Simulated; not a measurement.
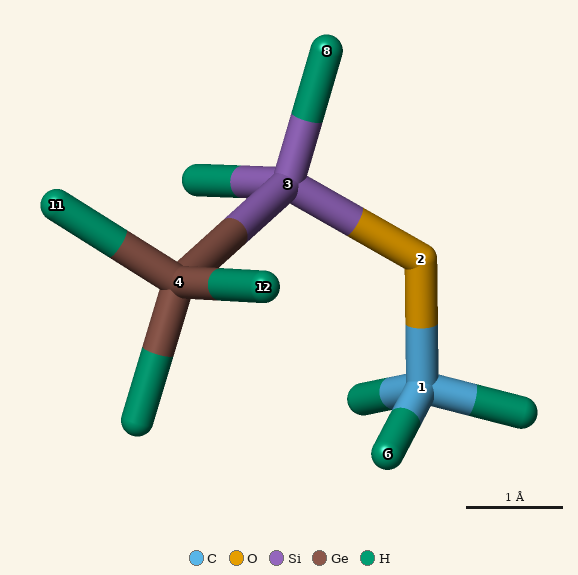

*The structure as given in the input (stick view, seen at a tilt; atoms are numbered from 1 in the order of the input). Sticks mark near contacts.*

Bond lengths as drawn: C–H 1.09 to 1.10 Å, C–O 1.41 Å, Ge–H 1.54 Å, Ge–Si 2.39 Å, H–Si 1.48 to 1.49 Å and O–Si 1.65 Å.

## Single-point calculation of CH8GeOSi

System: CH8GeOSi, SMILES CO[SiH2][GeH3].
Method: RKS HSE06 (plane-wave form)-D4/def2-TZVPP.

The geometry comes from this level: PBE0-D4/def2-TZVP.

Input file
```yaml
crystal:
  periodic: [false, false, false]
  atoms:
    - {symbol: C, position_ang: [0.847898, 1.795811, -0.211105]}
    - {symbol: O, position_ang: [1.153430, 0.729149, 0.656091]}
    - {symbol: Si, position_ang: [0.037900, -0.385584, 1.126474]}
    - {symbol: Ge, position_ang: [-0.823277, -1.644955, -0.710925]}
    - {symbol: H, position_ang: [1.741162, 2.412594, -0.320388]}
    - {symbol: H, position_ang: [0.551321, 1.436446, -1.203539]}
    - {symbol: H, position_ang: [0.040099, 2.420562, 0.187722]}
    - {symbol: H, position_ang: [0.732796, -1.278911, 2.084774]}
    - {symbol: H, position_ang: [-1.108738, 0.282231, 1.811093]}
    - {symbol: H, position_ang: [-1.549999, -0.745587, -1.727987]}
    - {symbol: H, position_ang: [-1.839204, -2.682738, -0.200258]}
    - {symbol: H, position_ang: [0.293612, -2.394115, -1.457853]}
basis:
  gaussian: {orbitals: def2-TZVPP}
hamiltonian: {xc: hse06, dispersion: d4}
output: {orbitals: {seedname: orbitals}}
```

Run as:
```bash
dft run in.yaml --threads 4 --pin off --events-out ev --progress --plain --max-ram 10444MiB
```

The program's output
```
Functional definition: HSE06
  name "HSE06"
  cite "Heyd, Scuseria & Ernzerhof, J. Chem. Phys. 118, 8207 (2003) doi:10.1063/1.1564060"
  cite "Krukau, Vydrov, Izmaylov & Scuseria, J. Chem. Phys. 125, 224106 (2006) doi:10.1063/1.2404663"
  cite "Heyd & Scuseria, J. Chem. Phys. 120, 7274 (2004) doi:10.1063/1.1668634"
  cite "Ernzerhof & Perdew, J. Chem. Phys. 109, 3313 (1998) doi:10.1063/1.476928"
  cite "Perdew, Burke & Ernzerhof, Phys. Rev. Lett. 77, 3865 (1996) doi:10.1103/PhysRevLett.77.3865"
  parent pbe
  parameter a = 0.25
  parameter omega = 0.11/bohr
  # The whole range is PBE's own exchange, as in plane waves. The composition of these papers is wPBEh.
  exchange = pbe_x - a*pbe_x_sr(omega) + a*exact_x_sr(omega)
  correlation = pbe_c
1495 factors; their error is unknown
134 factors; integrals over basis functions are off by at most 4.4e-7 eV
mean field evaluation 1: about -67592.6635 eV, gradient 5.2e1 eV
mean field evaluation 2: about -67583.1242 eV, gradient 8.7e1 eV
mean field evaluation 4: about -67597.7481 eV, gradient 4.4e0 eV
mean field evaluation 8: about -67597.7824 eV, gradient 4.4e-2 eV
mean field evaluation 16: about -67598.0674 eV, gradient 4.2e-5 eV
mean field -67598.06741572 eV, -2484.1831579119 hartree, gradient 4.2e-5 eV, S^2 0.000000; 0 other end points of the search recorded, 0 dependent functions left out
reference -67598.06746402 eV, -2484.1831596869 hartree; 34, 34 occupied and 230, 230 virtual orbitals, 1495 factors
Total energy: -67598.26040334 eV, -2484.1902500762 hartree
```

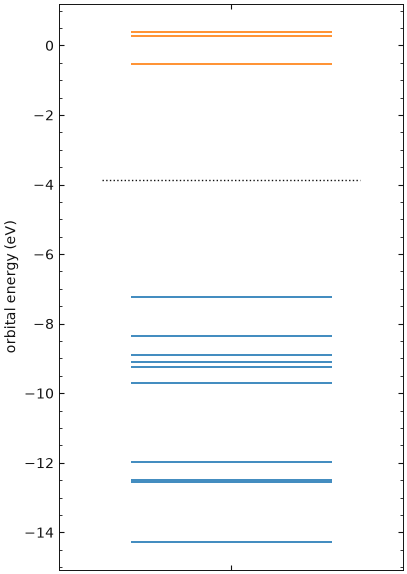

*Orbital energies near the frontier; the dotted line parts filled from empty levels, and levels within 0.02 eV of each other stand side by side.*

Highest filled −7.22 eV, lowest empty −0.54 eV, 6.68 eV apart.

Summary

| quantity | value |
| --- | --- |
| outcome | converged |
| total energy | −67598.2604 eV |
| mean-field energy | −67598.0675 eV |
| dispersion energy | −0.1929 eV |
| SCF solution under orbital rotations | stable |
| HOMO | −7.22 eV |
| LUMO | −0.54 eV |
| hardware | 4 threads of Arm Neoverse V1, 23 GiB of memory available, shared host |
| wall time | 4 s (CPU time 15 s) |
| peak memory | 0.79 GiB |
